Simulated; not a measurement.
# Single-point calculation, with input and output: Al2O3

The run: single-point calculation of Al2O3 (10 atoms in the cell). Method and program: DFT LDA, scalar-relativistic, plane waves, PAW, no spin polarisation.

The structure derives from an entry of the Crystallography Open Database. Figures and captions count atoms from 1; the log counts them from 0 in places.

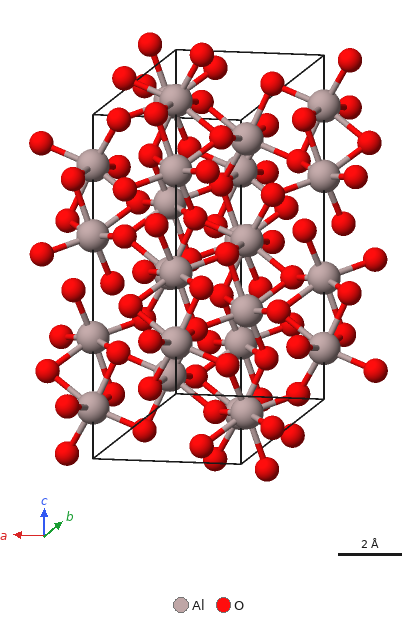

The structure (ball-and-stick view of the cell 3 times as large as that of the calculation, set on its symmetry axes, seen at an oblique angle; bonded neighbours outside the cell are drawn too). An atom can appear more than once, as a periodic image.

Input
```yaml
crystal:
  lattice:
    - [2.38025, 1.3742379782, 4.3318666667]
    - [-2.38025, 1.3742379782, 4.3318666667]
    - [0.0, -2.7484759565, 4.3318666667]
  atoms:
    - { symbol: Al, position: [0.35216, 0.35216, 0.35216] }
    - { symbol: Al, position: [0.14784, 0.14784, 0.14784] }
    - { symbol: Al, position: [0.64784, 0.64784, 0.64784] }
    - { symbol: Al, position: [0.85216, 0.85216, 0.85216] }
    - { symbol: O, position: [0.55668, 0.94332, 0.25] }
    - { symbol: O, position: [0.25, 0.55668, 0.94332] }
    - { symbol: O, position: [0.94332, 0.25, 0.55668] }
    - { symbol: O, position: [0.44332, 0.05668, 0.75] }
    - { symbol: O, position: [0.75, 0.44332, 0.05668] }
    - { symbol: O, position: [0.05668, 0.75, 0.44332] }
basis:
  ecutwfc: 420
kpoints:
  mp_grid: { grid: [6, 6, 6] }
hamiltonian:
  xc: lda
scf:
  occupations: { method: gaussian, width: 0.1 }
output:
  forces: true
  stress: true
  eigenvalues: true
```

Run on 2 threads of Intel Xeon @ 2.50GHz (Skylake/Cascade Lake), 192 GiB of memory available, shared host.

Run as:
```bash
dft run input.yaml --threads 2 --pin off --max-ram 6144MiB --backend cpu --events-out ev --progress --plain --runs-dir out
```

Log
```
Engine: dft, x86_64-unknown-linux-gnu
Pseudopotentials: kind: paw
Pseudopotential: Al, paw, valence charge 3, recommended cutoff 420 eV (normal), Al.paw
Pseudopotential: O, paw, valence charge 6, recommended cutoff 420 eV (normal), O.paw
Functional definition: SPW92
  exchange = slater_x
  correlation = pw_c
Crystal: 10 atoms, lattice volume = 85.018 Å³
Basis set: ecut = 420 eV, 1653 PW (Γ)
Bands: 34, of which v1, the nominal top of the filled ones, is band 24 counted from 1 (23 counted from 0)
Symmetry: 12 space group operations
Space group: R-3c (ITA 167), of the structure as read, at distance tolerance 4.4e-5 Å
k-points: 32 of 216
Non-local potential: Al, projectors of the file, l = 0: 2, l = 1: 2, l = 2: 1
Non-local potential: O, projectors of the file, l = 0: 2, l = 1: 2, l = 2: 1
PAW form: soft (Blöchl's): semilocal exchange-correlation on the pseudo side does not see the compensation charge
PAW frozen core: Al, regenerated for the run's functional, and the local potential with it (the file was generated under x = pbe(κ = 0.804, μ = 0.2195149727645171), c = pbe(β = 0.06672455060314922))
PAW frozen core: O, regenerated for the run's functional, and the local potential with it (the file was generated under x = pbe(κ = 0.804, μ = 0.2195149727645171), c = pbe(β = 0.06672455060314922))
PAW one-centre angular grid: Al, 110 points (default); XC on 64 Gauss nodes
PAW one-centre angular grid: O, 110 points (default); XC on 64 Gauss nodes
Initial density: superposition of atomic densities (neutral atoms: chi_scale 0, normalization atom), corrected by the library's trained network
Initial wavefunctions: pseudopotential atomic-orbital guess
Functional: x = slater, c = lda
SCF iter   1: F=—  HF=-5399.893021 eV  |F-HF|=—  |Δ(HF+E_count)|=         —  Δρ=1.72e-2  dr2=2.18e-1  ethr=1.77e-3  ⟨swp⟩=7.8  Hψ=5838  notcnv=0  defer=5
preconditioner: auto → Resta (q_TF=auto, 2.480 Å⁻¹)  ε∞=3.6  [insulator: Δε(μ)=6.017 eV  Ē_g=17.199 eV  σ=0.100 eV  W_gap=1.00  n_scr=20 (ndim 8)  ℏωp=27.9 eV  f_vac=0.000  D(μ)=0.00/eV (n_scr^D=0)  ε∞_Penn≈3.6]
SCF iter   2: F=—  HF=-5399.827208 eV  |F-HF|=—  |Δ(HF+E_count)|=   6.58e-2  Δρ=3.98e-3  dr2=5.31e-3  ethr=4.54e-4  ⟨swp⟩=2.5  Hψ=2120  notcnv=0  defer=123
SCF iter   3: F=—  HF=-5399.825698 eV  |F-HF|=—  |Δ(HF+E_count)|=   1.51e-3  Δρ=1.95e-3  dr2=1.65e-3  ethr=1.11e-5  ⟨swp⟩=1.3  Hψ=1033  notcnv=0  defer=91
automatic band count: iteration 3 solves 33 bands in place of 34: the levels show a gap, and the empty bands left out lie too high to hold charge; the band table lists the bands solved (type scf.n_extra_bands for more)
SCF iter   4: F=—  HF=-5399.825078 eV  |F-HF|=—  |Δ(HF+E_count)|=   6.20e-4  Δρ=1.29e-4  dr2=9.31e-6  ethr=3.44e-6  ⟨swp⟩=2.0  Hψ=1547  notcnv=0  defer=91
SCF iter   5: F=—  HF=-5399.825076 eV  |F-HF|=—  |Δ(HF+E_count)|=   2.06e-6  Δρ=1.90e-5  dr2=2.25e-7  ethr=1.94e-8  ⟨swp⟩=2.1  Hψ=1648  notcnv=0  defer=91
SCF iter   6: F=-5399.825076 eV  HF=-5399.825076 eV  |F-HF|=1.09e-9  |Δ(HF+E_count)|=   1.43e-8  Δρ=2.38e-6  dr2=4.88e-9  ethr=2.08e-10  ⟨swp⟩=10.4  Hψ=4826  notcnv=0
SCF 1 converged in 6 iterations: F = -5399.825076 eV  dr2 = 4.88e-9
  greatest PAW one-centre occupation: 0.853 electrons in one spin orbital (limit 2), on the O atom at site 9 (counted from 0), in its partial waves of l = 0
SCF converged after 6 iterations
Free energy (F): -5399.825076 eV
Harris-Foulkes:  -5399.825076 eV  (|F-HF|=1.09e-9)
Internal energy: -5399.825076 eV  (E = F + TS)
E sigma→0 (E₀):  -5399.825076 eV
Fermi energy:    10.474935 eV
--- Per-component energies (eV) ---
  E_band       = 52.332824
  E_kinetic    = 1175.836163
  E_local      = -1977.622080  (includes V_loc(G=0)·N_el)
  E_nonlocal   = 338.480188
  E_hartree    = 724.522638
  E_xc         = -603.900295
  E_vxc        = -691.794002  (∫ρ·V_xc dr)
  E_paw        = -2660.230954  (= ΣΔE_a)
  E_vpaw       = -241.628807  (= ΣTr[D̂ρ^β])
  E_aug_tail   = 0.015437  (compensation charges beyond the density's cutoff)
  E_ewald      = -2397.730569
  E_core_change = 0.804395  (= ΣΔE_core)
  E_smearing   = -0.000000  (= −TS)
  E_closure    = 0.000000  (closes the sum)
  Σ components = -5399.825076   (vs F -5399.825076, Δ=0.00e0)
--- Forces (eV/Å), atoms counted from 1 ---
  atom   1  Al    -0.00000000     0.00000000    -0.04279176
  atom   2  Al    -0.00000000    -0.00000000     0.04279176
  atom   3  Al     0.00000000    -0.00000000     0.04279176
  atom   4  Al     0.00000000     0.00000000    -0.04279176
  atom   5  O     -0.11244006     0.00000000     0.00000000
  atom   6  O      0.05622003    -0.09737595    -0.00000000
  atom   7  O      0.05622003     0.09737595     0.00000000
  atom   8  O      0.11244006     0.00000000     0.00000000
  atom   9  O     -0.05622003     0.09737595     0.00000000
  atom  10  O     -0.05622003    -0.09737595    -0.00000000
  max |Σ_I F_I| component: 6.94e-18 eV/Å
--- Stress (GPa, compression-positive) ---
       -5.223821       0.000000       0.000000
        0.000000      -5.223821       0.000000
        0.000000       0.000000      -5.425648
  P = ⅓ Tr σ = -5.2911 GPa (-52.911 kbar)
--- Band table (eV; the first three rows and the last of 32) ---
  k-point 0: bands = ["-11.6133", "-9.1948", "-8.9033", "-8.9033", "-8.5823", "-8.5823", "0.4189", "1.4337", "1.7909", "1.7909", "2.9287", "3.0000", "3.0000", "4.0081", "4.3946", "5.9478", "5.9478", "6.0830", "6.0830", "6.8974", "6.8974", "7.3543", "7.3543", "7.3949", "13.5549", "16.3737", "17.9133", "18.7442", "18.7442", "18.8460", "19.5255", "19.5255", "19.5394"]
  k-point 1: bands = ["-11.4661", "-9.2703", "-8.9936", "-8.9340", "-8.6530", "-8.5919", "0.5738", "1.1863", "1.6070", "2.3562", "2.4155", "2.9449", "3.9035", "4.5701", "4.6801", "5.4602", "5.8322", "5.9824", "6.1539", "6.5179", "6.7065", "7.0490", "7.3141", "7.3453", "14.1754", "16.8774", "17.5069", "18.3714", "18.4713", "18.6410", "19.7113", "19.7606", "20.0331"]
  k-point 2: bands = ["-11.0468", "-9.7532", "-8.9658", "-8.9399", "-8.8021", "-8.6586", "0.7584", "1.2058", "1.4760", "2.2615", "3.0307", "3.5364", "4.3198", "4.9564", "5.0620", "5.2133", "5.5199", "5.6248", "5.9237", "6.0079", "6.5461", "6.8419", "7.1644", "7.2090", "15.4636", "17.0076", "17.3406", "17.7627", "18.1195", "18.6200", "19.4584", "19.5303", "20.0025"]
  k-point 31: bands = ["-10.5874", "-10.5874", "-8.7642", "-8.7642", "-8.7642", "-8.7642", "1.7407", "1.7407", "2.8979", "2.8979", "2.8979", "2.8979", "3.2912", "3.2912", "5.1073", "5.1073", "5.3661", "5.3661", "5.3661", "5.3661", "7.0115", "7.0115", "7.0115", "7.0115", "15.9472", "15.9472", "18.2123", "18.2123", "19.6635", "19.6635", "19.9003", "19.9003", "19.9003"]
```

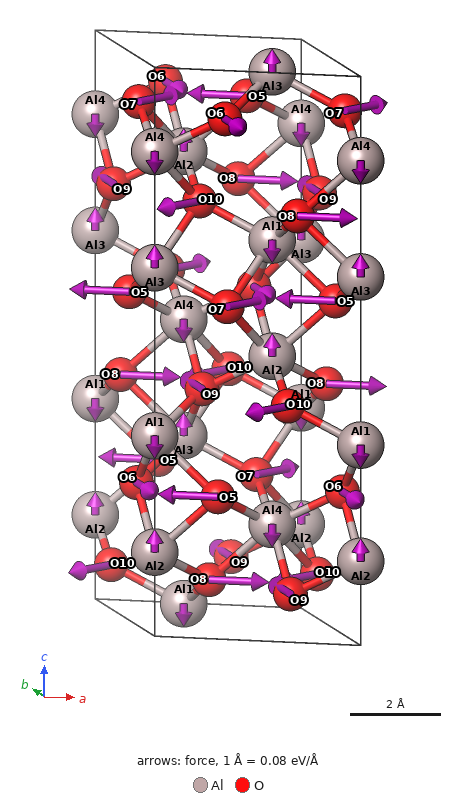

Forces on the atoms as pink arrows (ball-and-stick view of the cell 3 times as large as that of the calculation, set on its symmetry axes, seen slightly off an axis; atoms are numbered from 1 in the order of the input). The largest act on all 6 O atoms (0.11 eV/Å); all 4 Al atoms (0.04 eV/Å). The geometry is not a stationary point of this energy.

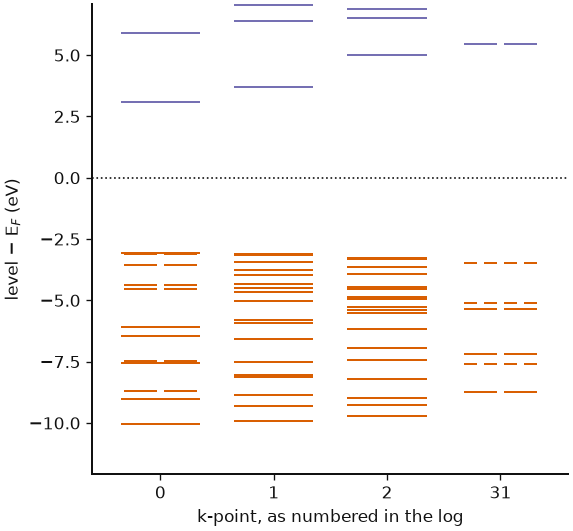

Kohn–Sham levels near the Fermi level (dotted) at the few k-points that the log prints; levels within 0.02 eV of each other stand side by side. Among these points the highest filled and lowest empty levels are 6.16 eV apart, which is the gap on the mesh.

Summary

| quantity | value |
| --- | --- |
| outcome | converged |
| space group (tolerance 0.01 Å) | R-3c (167) |
| electrons treated | 48 |
| free energy | −5399.8251 eV |
| Fermi energy | 10.475 eV |
| gap on the k-point mesh | 6.16 eV |
| pressure | −5.29 GPa |
| largest force (length of the vector) | 0.112 eV/Å |
| wall time | 4.6 s (CPU time 8.5 s) |
| peak memory | 0.42 GiB |

Notes

The cell is under a tension of 5.3 GPa at this level, so it is not at its equilibrium volume.
